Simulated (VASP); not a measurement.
# A VASP study of ZrO2 (rev-vdW-DF2): structure first, properties next

Wanted: the relaxed cell of ZrO2 and its properties. The steps: relaxing cell and atoms (rev-vdW-DF2), second relaxation, density, ELF and potential (rev-vdW-DF2), band structure (rev-vdW-DF2), total and projected DOS (rev-vdW-DF2), volume scan with rev-vdW-DF2, fit for rev-vdW-DF2, field gradients at the nuclei (rev-vdW-DF2) and a single point (rev-vdW-DF2), changed input. The start is a cell from a database of measured crystal structures.

Calculated with VASP 6.6.1; rev-vdW-DF2; plane waves and PAW (Zr_sv, O).

### 1. Set-up

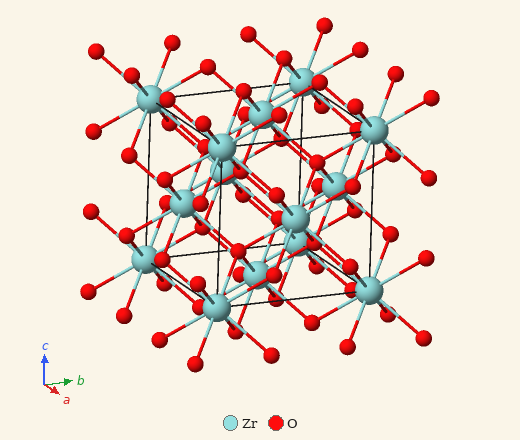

The starting structure, seen slightly off an axis (zirconium light teal, oxygen red). This picture shows the conventional cell, with its axes. Some periodic images of atoms are drawn too.

Structure file:

```cif
data_structure
_symmetry_space_group_name_H-M 'P 1'
_symmetry_Int_Tables_number 1
_cell_length_a 3.6369
_cell_length_b 3.6369
_cell_length_c 3.6369
_cell_angle_alpha 60.000
_cell_angle_beta 60.000
_cell_angle_gamma 60.000
_cell_volume 34.02
loop_
_atom_site_label
_atom_site_type_symbol
_atom_site_fract_x
_atom_site_fract_y
_atom_site_fract_z
_atom_site_occupancy
Zr1 Zr 0.00000 0.00000 0.00000 1
O2 O 0.25000 0.25000 0.25000 1
O3 O 0.75000 0.75000 0.75000 1
```

### 2. Relaxing cell and atoms (rev-vdW-DF2)

The start need not lie at this functional's minimum. ISIF = 3 frees volume, shape and positions, and EDIFFG sets the threshold on forces and stress at which the search stops. rev-vdW-DF2 revises the exchange of vdW-DF2 for solids. LUSE_VDW switches on a nonlocal correlation term for dispersion.

Contents of INCAR:

```
SYSTEM = ZrO2
PREC = Accurate
ENCUT = 520
EDIFF = 1E-06
NELM = 100
ISMEAR = 0
SIGMA = 0.05
LREAL = .FALSE.
ALGO = Normal
GGA = MK
AGGAC = 0
LUSE_VDW = .TRUE.
PARAM1 = 0.1234
PARAM2 = 0.711357
ZAB_VDW = -1.8867
LASPH = .TRUE.
NBANDS = 18
LORBIT = 11
LWAVE = .FALSE.
LCHARG = .FALSE.
KPAR = 2
IBRION = 2
NSW = 60
ISIF = 3
EDIFFG = -0.01
```

Contents of POSCAR:

```
ZrO2
1.0
    0.0000000000      2.5716750000      2.5716750000
    2.5716750000      0.0000000000      2.5716750000
    2.5716750000      2.5716750000      0.0000000000
Zr O
1 2
Direct
    0.0000000000      0.0000000000      0.0000000000
    0.2500000000      0.2500000000      0.2500000000
    0.7500000000      0.7500000000      0.7500000000
```

Contents of KPOINTS:

```
Automatic mesh
0
Gamma
7 7 7
0 0 0
```

PAW data sets: Zr_sv and O (PBE family, release 64).

Command:

```console
> mpirun -np 2 vasp_std
```

The program printed:

```text
[banner, memory and clock lines left out]
running    2 mpi-ranks, on    1 nodes
 distrk:  each k-point on    1 cores,    2 groups
 distr:  one band on    1 cores,    1 groups

 POSCAR found type information on POSCAR ZrO
 POSCAR found :  2 types and       3 ions
|                                                                             |
|               ----> ADVICE to this user running VASP <----                  |
|                                                                             |
|     You have switched on vdW-DFT.                                           |
|     This routine was written and supplied by Jiri Klimes. We recommend      |
|     that you carefully read and cite the following publications:            |
|       J. Klimes, D.R. Bowler, A. Michelides                                 |
|          J. Phys.: Cond Matt. 22 022201 (2010)                              |
|       J. Klimes, D.R. Bowler, A. Michelides                                 |
|          Phys. Rev. B. 83, 195131 (2011)                                    |
|     and references therein.                                                 |
|                                                                             |

|                                                                             |
|               ----> ADVICE to this user running VASP <----                  |
|                                                                             |
|     You enforced a specific xc type in the INCAR file but a different       |
|     [... a line on the potential file left out ...]
|     I HOPE YOU KNOW WHAT YOU ARE DOING!                                     |
|                                                                             |

 LDA part: xc-table for (Slater+PW92), standard interpolation
 POSCAR, INCAR and KPOINTS ok, starting setup
 FFT: planning ... GRIDC
 FFT: planning ... GRID_SOFT
 FFT: planning ... GRID
 WAVECAR not read
 entering main loop
       N       E                     dE             d eps       ncg     rms          rms(c)
DAV:   1     0.187000193388E+03    0.18700E+03   -0.14264E+04   720   0.137E+03
DAV:   2    -0.221738194550E+02   -0.20917E+03   -0.20232E+03   948   0.352E+02
DAV:   3    -0.302554401731E+02   -0.80816E+01   -0.80557E+01  1002   0.678E+01
DAV:   4    -0.304323642829E+02   -0.17692E+00   -0.17679E+00  1008   0.782E+00
DAV:   5    -0.304352746854E+02   -0.29104E-02   -0.29103E-02   888   0.928E-01    0.229E+01
DAV:   6    -0.240487716604E+02    0.63865E+01   -0.27006E+01   748   0.414E+01    0.810E+00
DAV:   7    -0.239709003923E+02    0.77871E-01   -0.14284E+00   952   0.860E+00    0.625E+00
DAV:   8    -0.239237500387E+02    0.47150E-01   -0.23523E-01   724   0.461E+00    0.718E-01
DAV:   9    -0.239218873174E+02    0.18627E-02   -0.20265E-02   942   0.106E+00    0.423E-01
DAV:  10    -0.239227545057E+02   -0.86719E-03   -0.42981E-03   754   0.672E-01    0.201E-01
DAV:  11    -0.239227223735E+02    0.32132E-04   -0.12715E-03   720   0.336E-01    0.143E-01
DAV:  12    -0.239226551371E+02    0.67236E-04   -0.24333E-04   748   0.139E-01    0.685E-03
DAV:  13    -0.239226552173E+02   -0.80161E-07   -0.37577E-06   832   0.185E-02
   1 F= -.23922655E+02 E0= -.23922655E+02  d E =-.239227E+02
 curvature:   0.00 expect dE= 0.000E+00 dE for cont linesearch  0.000E+00
 trial: gam= 0.00000 g(F)=  0.111E-47 g(S)=  0.880E-01 ort = 0.000E+00 (trialstep = 0.100E+01)
 search vector abs. value=  0.880E-01
 bond charge predicted
       N       E                     dE             d eps       ncg     rms          rms(c)
DAV:   1    -0.245590050250E+02   -0.63635E+00   -0.20588E+01   758   0.431E+01    0.937E+00
DAV:   2    -0.239963254522E+02    0.56268E+00   -0.17029E+00   792   0.105E+01    0.336E+00
DAV:   3    -0.238921025409E+02    0.10422E+00   -0.41161E-01   950   0.520E+00    0.771E-01
DAV:   4    -0.238943851509E+02   -0.22826E-02   -0.43973E-02  1074   0.134E+00    0.749E-01
DAV:   5    -0.239002667077E+02   -0.58816E-02   -0.46477E-03  1164   0.383E-01    0.329E-01
DAV:   6    -0.239029088640E+02   -0.26422E-02   -0.46400E-03  1126   0.346E-01    0.435E-02
DAV:   7    -0.239029035887E+02    0.52753E-05   -0.37908E-05   774   0.517E-02    0.246E-02
DAV:   8    -0.239029137724E+02   -0.10184E-04   -0.13837E-05   812   0.382E-02    0.113E-02
DAV:   9    -0.239029132901E+02    0.48239E-06   -0.66247E-07   378   0.910E-03
   2 F= -.23902913E+02 E0= -.23902913E+02  d E =0.197419E-01
 trial-energy change:    0.019742  1 .order    0.022290   -0.088027    0.132608
 step:   0.4158(harm=  0.3990)  dis= 0.00000  next Energy=   -23.941140 (dE=-0.185E-01)
 bond charge predicted
       N       E                     dE             d eps       ncg     rms          rms(c)
DAV:   1    -0.241534087550E+02   -0.25049E+00   -0.68957E+00   776   0.253E+01    0.519E+00
DAV:   2    -0.239788226411E+02    0.17459E+00   -0.63960E-01   844   0.648E+00    0.208E+00
DAV:   3    -0.239391972477E+02    0.39625E-01   -0.12423E-01   946   0.295E+00    0.416E-01
DAV:   4    -0.239386843668E+02    0.51288E-03   -0.21741E-02  1090   0.971E-01    0.406E-01
DAV:   5    -0.239401265720E+02   -0.14422E-02   -0.10175E-03  1108   0.207E-01    0.229E-01
DAV:   6    -0.239414000438E+02   -0.12735E-02   -0.22830E-03  1112   0.247E-01    0.252E-02
DAV:   7    -0.239413972000E+02    0.28438E-05   -0.26946E-05   766   0.385E-02    0.206E-02
DAV:   8    -0.239413999471E+02   -0.27471E-05   -0.73994E-06   778   0.279E-02    0.627E-03
DAV:   9    -0.239414000982E+02   -0.15102E-06   -0.20018E-07   366   0.459E-03
   3 F= -.23941400E+02 E0= -.23941400E+02  d E =-.187449E-01
 curvature:  -0.20 expect dE=-0.200E-05 dE for cont linesearch -0.200E-05
 trial: gam=-0.01056 g(F)=  0.652E-48 g(S)=  0.100E-04 ort = 0.940E-03 (trialstep = 0.883E+00)
 search vector abs. value=  0.124E-08
 reached required accuracy - stopping structural energy minimisation
```

Wall time 2.6 min (2 MPI ranks of Intel Xeon Platinum 8488C (Sapphire Rapids), shared host); peak memory 0.64 GiB; 5.1 min of CPU time.

The logs omit lines about the potential files and the build; timing stands in the text.

From OUTCAR (step 2):

```text
ion  position               nearest neighbor table
   1  0.000  0.000  0.000-   3 2.23   3 2.23   3 2.23   2 2.23   3 2.23   2 2.23   2 2.23   2 2.23

  LATTYP: Found a face centered cubic cell.
 ALAT       =     5.1433500000

 Subroutine GETGRP returns: Found 48 space group operations
 (whereof 48 operations were pure point group operations)

The static configuration has the point symmetry O_h .

 Found     20 irreducible k-points:

   k-points           NKPTS =     20   k-points in BZ     NKDIM =     20   number of bands    NBANDS=     18

   dimension x,y,z NGX =    28 NGY =   28 NGZ =   28
   dimension x,y,z NGXF=    56 NGYF=   56 NGZF=   56

   ENCUT  =  520.0 eV  38.22 Ry    6.18 a.u.   6.76  6.76  6.76*2*pi/ulx,y,z

   NELECT =      24.0000    total number of electrons

 k-points in reciprocal lattice and weights: Automatic mesh
   0.00000000  0.00000000  0.00000000       0.003
   0.14285714  0.00000000  0.00000000       0.023
   0.28571429  0.00000000  0.00000000       0.023
   0.42857143  0.00000000  0.00000000       0.023
   0.14285714  0.14285714  0.00000000       0.017
   0.28571429  0.14285714  0.00000000       0.070
   0.42857143  0.14285714  0.00000000       0.070
  -0.42857143  0.14285714  0.00000000       0.070
  -0.28571429  0.14285714  0.00000000       0.070
[...]
-0.42857143  0.42857143  0.14285714       0.070
  -0.28571429  0.42857143  0.14285714       0.070

 average (electrostatic) potential at core
       1 -75.9589       2 -66.6799       3 -66.6799

 E-fermi :   7.3094

 k-point     1 :       0.0000    0.0000    0.0000
  band No.  band energies     occupation
    ...
      8       1.8471      2.00000
      9       1.8471      2.00000
     10       6.5033      2.00000
     11       6.5033      2.00000
     12       6.5033      2.00000
     13      10.3696      0.00000
     14      10.3696      0.00000
     15      13.5119      0.00000
     16      16.3618      0.00000
     17      16.3618      0.00000
    ...

 k-point     2 :       0.1429    0.0000    0.0000
  band No.  band energies     occupation
    ...
      8       2.0391      2.00000
      9       2.3791      2.00000
     10       6.0405      2.00000
     11       6.1564      2.00000
     12       6.1564      2.00000
     13      10.7193      0.00000
     14      10.7193      0.00000
     15      14.0585      0.00000
     16      15.7621      0.00000
     17      16.0774      0.00000
    ...

 k-point     3 :       0.2857    0.0000    0.0000
  band No.  band energies     occupation
    ...
      8       2.4754      2.00000
      9       3.5326      2.00000
     10       5.2094      2.00000
     11       5.6294      2.00000
     12       5.6294      2.00000
     13      11.1084      0.00000
     14      11.1084      0.00000
     15      13.5601      0.00000
     16      15.6212      0.00000
     17      15.6212      0.00000
    ...

Total vdW correction in eV:      3.6163384

  Total       -0.0144186     -0.0144186     -0.0144186      0.0000000      0.0000000      0.0000000
  in kB       -0.6978752     -0.6978752     -0.6978752      0.0000000      0.0000000      0.0000000
  external PRESSURE =      -0.6978752 kB  Pullay stress =       0.0000000 kB

  energy-cutoff  :      520.00
  volume of cell :       33.10
      direct lattice vectors                 reciprocal lattice vectors
     0.000000000  2.548447049  2.548447049    -0.196197916  0.196197916  0.196197916
     2.548447049  0.000000000  2.548447049     0.196197916 -0.196197916  0.196197916
     2.548447049  2.548447049 -0.000000000     0.196197916  0.196197916 -0.196197916

 POSITION                                       TOTAL-FORCE (eV/Angst)
 -----------------------------------------------------------------------------------
      0.00000      0.00000      0.00000        -0.000000     -0.000000      0.000000
      1.27422      1.27422      1.27422        -0.000000     -0.000000     -0.000000
      3.82267      3.82267      3.82267         0.000000      0.000000      0.000000
 -----------------------------------------------------------------------------------
    total drift:                                0.000000      0.000000      0.000000

  FREE ENERGIE OF THE ION-ELECTRON SYSTEM (eV)
  ---------------------------------------------------
  free  energy   TOTEN  =       -23.9414000982 eV

  energy  without entropy=      -23.9414000982  energy(sigma->0) =      -23.94140010

Total vdW correction in eV:      3.6163589

 reached required accuracy - stopping structural energy minimisation

 total charge
# of ion       s       p       d       tot
------------------------------------------
    1        2.167   6.048   1.299   9.515
    2        1.557   3.533   0.000   5.091
    3        1.557   3.533   0.000   5.091
--------------------------------------------------
tot          5.282  13.115   1.299  19.696

[... 3 further parts left out ...]
```

The gap is read on the k-mesh alone, so it is an upper bound where the band edges lie off the mesh. The PAW data sets were made with PBE, which is usual practice but a small mismatch for other functionals. The run keeps the 48 symmetry operations of its start, so it cannot find a distortion of lower symmetry.

Step by step:

```
step  energy less that of the first step (eV)  largest force (eV/Å)  pressure (GPa)  volume (Å³)
   1                                   0.0000                0.0000           -6.36        34.02
   2                                   0.0197                0.0000           10.24        31.85
   3                                  -0.0187                0.0000           -0.07        33.10
```

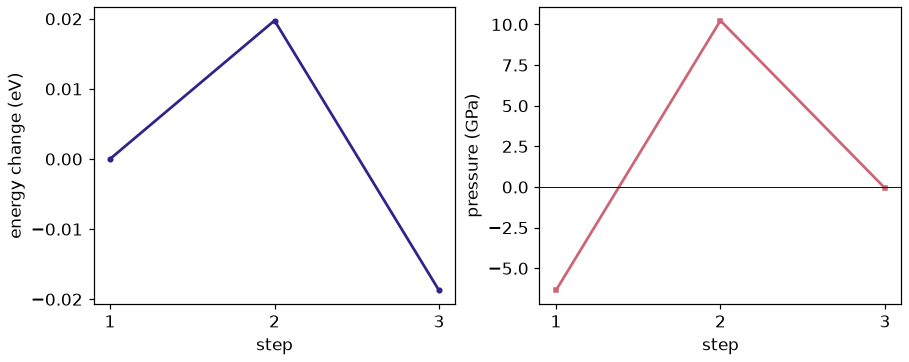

Energy and pressure along the relaxation.

```
conventional cell, symmetrised  before  after  change
                         a (Å)   5.143  5.097  -0.9 %
                         b (Å)   5.143  5.097  -0.9 %
                         c (Å)   5.143  5.097  -0.9 %
              volume (Å³/atom)   11.34  11.03  -2.7 %
```

The relaxed structure:

```
Zr O
1.0
     0.00000    2.54845    2.54845
     2.54845    0.00000    2.54845
     2.54845    2.54845    0.00000
Zr O
1 2
Cartesian
  0.0000 0.0000 0.0000
  1.2742 1.2742 1.2742
  3.8227 3.8227 3.8227
```

Numbers from this step:

- electrons: 24
- bands: 18
- irreducible k-points: 20
- symmetry operations: 48
- free energy (TOTEN): -23.94 eV
- Fermi energy: 7.309 eV
- pressure: -0.06979 GPa
- metallic: no
- valence top at k: -0.4286, 0.4286, 0
- conduction bottom at k: 0, 0, 0
- least direct gap at k: 0, 0, 0
- SCF cycles over all ionic steps: 31
- gap on the k-mesh: 3.418 eV
- least direct gap on the k-mesh: 3.866 eV

It ends with forces that vanish by symmetry and a pressure of -0.07 GPa. The volume lies -2.7 % from that of the database's start, which holds the thermal and zero-point expansion of its experiment.

### 3. Second relaxation

A relaxation keeps the plane waves of the cell it began with, so it is repeated from the new cell, on a basis made for it.

INCAR is that of step 2.

Contents of POSCAR:

```
ZrO2
1.0
    0.0000000000      2.5484470487      2.5484470487
    2.5484470487      0.0000000000      2.5484470487
    2.5484470487      2.5484470487      0.0000000000
Zr O
1 2
Direct
    0.0000000000      0.0000000000      0.0000000000
    0.2500000000      0.2500000000      0.2500000000
    0.7500000000      0.7500000000      0.7500000000
```

KPOINTS is that of step 2.

Command:

```console
> mpirun -np 2 vasp_std
```

The program printed:

```text
[banner, memory and clock lines left out]
running    2 mpi-ranks, on    1 nodes
 distrk:  each k-point on    1 cores,    2 groups
 distr:  one band on    1 cores,    1 groups

 POSCAR found type information on POSCAR ZrO
 POSCAR found :  2 types and       3 ions
 [... a notice as in an earlier step ...]

 [... a notice as in an earlier step ...]

 LDA part: xc-table for (Slater+PW92), standard interpolation
 POSCAR, INCAR and KPOINTS ok, starting setup
 FFT: planning ... GRIDC
 FFT: planning ... GRID_SOFT
 FFT: planning ... GRID
 WAVECAR not read
 entering main loop
       N       E                     dE             d eps       ncg     rms          rms(c)
DAV:   1     0.190524407400E+03    0.19052E+03   -0.14286E+04   720   0.136E+03
DAV:   2    -0.210635935005E+02   -0.21159E+03   -0.20536E+03   868   0.361E+02
DAV:   3    -0.301060896354E+02   -0.90425E+01   -0.90090E+01  1064   0.704E+01
DAV:   4    -0.303819172778E+02   -0.27583E+00   -0.27564E+00   934   0.958E+00
DAV:   5    -0.303857786494E+02   -0.38614E-02   -0.38612E-02   932   0.116E+00    0.241E+01
DAV:   6    -0.240364253175E+02    0.63494E+01   -0.26234E+01   748   0.417E+01    0.856E+00
DAV:   7    -0.239831117724E+02    0.53314E-01   -0.14017E+00   936   0.845E+00    0.666E+00
DAV:   8    -0.239421590324E+02    0.40953E-01   -0.23045E-01   734   0.457E+00    0.765E-01
DAV:   9    -0.239393395546E+02    0.28195E-02   -0.25573E-02   908   0.114E+00    0.421E-01
DAV:  10    -0.239401272301E+02   -0.78768E-03   -0.50572E-03   740   0.723E-01    0.232E-01
DAV:  11    -0.239400471529E+02    0.80077E-04   -0.14106E-03   728   0.356E-01    0.134E-01
DAV:  12    -0.239399911101E+02    0.56043E-04   -0.18846E-04   754   0.123E-01    0.715E-03
DAV:  13    -0.239399917134E+02   -0.60326E-06   -0.46059E-06   880   0.195E-02
   1 F= -.23939992E+02 E0= -.23939992E+02  d E =-.239400E+02
 curvature:   0.00 expect dE= 0.000E+00 dE for cont linesearch  0.000E+00
 trial: gam= 0.00000 g(F)=  0.146E-47 g(S)=  0.863E-05 ort = 0.000E+00 (trialstep = 0.100E+01)
 search vector abs. value=  0.863E-05
 reached required accuracy - stopping structural energy minimisation
```

Run time: 43 s. Hardware: 2 MPI ranks; peak memory 0.63 GiB.

Parts of OUTCAR (step 3):

```text
  LATTYP: Found a face centered cubic cell.
 ALAT       =     5.0968940974

The static configuration has the point symmetry O_h .

 Found     20 irreducible k-points:

   ENCUT  =  520.0 eV  38.22 Ry    6.18 a.u.   6.70  6.70  6.70*2*pi/ulx,y,z

   NELECT =      24.0000    total number of electrons

 E-fermi :   7.3093

 k-point     1 :       0.0000    0.0000    0.0000
  band No.  band energies     occupation
    ...
      8       1.8471      2.00000
      9       1.8471      2.00000
     10       6.5030      2.00000
     11       6.5030      2.00000
     12       6.5030      2.00000
     13      10.3701      0.00000
     14      10.3701      0.00000
     15      13.5115      0.00000
     16      16.3627      0.00000
     17      16.3627      0.00000
    ...

 k-point     2 :       0.1429    0.0000    0.0000
  band No.  band energies     occupation
    ...
      8       2.0389      2.00000
      9       2.3789      2.00000
     10       6.0402      2.00000
     11       6.1561      2.00000
     12       6.1561      2.00000
     13      10.7196      0.00000
     14      10.7196      0.00000
     15      14.0581      0.00000
     16      15.7623      0.00000
     17      16.0777      0.00000
    ...

Total vdW correction in eV:      3.6163583

  Total       -0.0133751     -0.0133751     -0.0133751      0.0000000      0.0000000      0.0000000
  in kB       -0.6473660     -0.6473660     -0.6473660      0.0000000      0.0000000      0.0000000
  external PRESSURE =      -0.6473660 kB  Pullay stress =       0.0000000 kB

  energy-cutoff  :      520.00
  volume of cell :       33.10
      direct lattice vectors                 reciprocal lattice vectors
     0.000000000  2.548447049  2.548447049    -0.196197916  0.196197916  0.196197916
     2.548447049  0.000000000  2.548447049     0.196197916 -0.196197916  0.196197916
     2.548447049  2.548447049  0.000000000     0.196197916  0.196197916 -0.196197916

 POSITION                                       TOTAL-FORCE (eV/Angst)
 -----------------------------------------------------------------------------------
      0.00000      0.00000      0.00000        -0.000000     -0.000000     -0.000000
      1.27422      1.27422      1.27422         0.000000      0.000000     -0.000000
      3.82267      3.82267      3.82267        -0.000000     -0.000000      0.000000
 -----------------------------------------------------------------------------------
    total drift:                                0.000000      0.000000      0.000000

  FREE ENERGIE OF THE ION-ELECTRON SYSTEM (eV)
  ---------------------------------------------------
  free  energy   TOTEN  =       -23.9399917134 eV

  energy  without entropy=      -23.9399917134  energy(sigma->0) =      -23.93999171

Total vdW correction in eV:      3.6163264

 total charge
# of ion       s       p       d       tot
------------------------------------------
    1        2.167   6.048   1.299   9.514
    2        1.558   3.533   0.000   5.091
    3        1.558   3.533   0.000   5.091
--------------------------------------------------
tot          5.283  13.115   1.299  19.697

[... 5 parts as in an earlier step ...]

[... 6 further parts left out ...]
```

Little changed from the start: no atom moved by 0.005 Å and no cell edge by 0.1 %.

This step gave:

- pressure: -0.06474 GPa
- SCF cycles over all ionic steps: 13
- gap on the k-mesh: 3.419 eV
- least direct gap on the k-mesh: 3.867 eV

It ends with forces that vanish by symmetry and a pressure of -0.06 GPa. The volume moved by under 0.01 %: the run met its threshold at the first step.

(Continued in part 2 of 4.)

[Lines on the potential files, build, host, timing and source positions are cut from VASP's logs without a mark.]

[Logs are printed without paths, hosts, clocks, repeated set-up lines and the standing remarks that a program may print on its own settings, such as how far it seeks lower states.]

[Hosts, paths, dates, database ids (printed as entryN), source tags and the programs' standing remarks are cut or masked in the printed files.]

[A measured line is paired with the nearest computed mode of its activity, which favours agreement.]

[In band tables of VASP the shares of atoms and orbitals are scaled to a sum of 1 inside the atoms' spheres.]
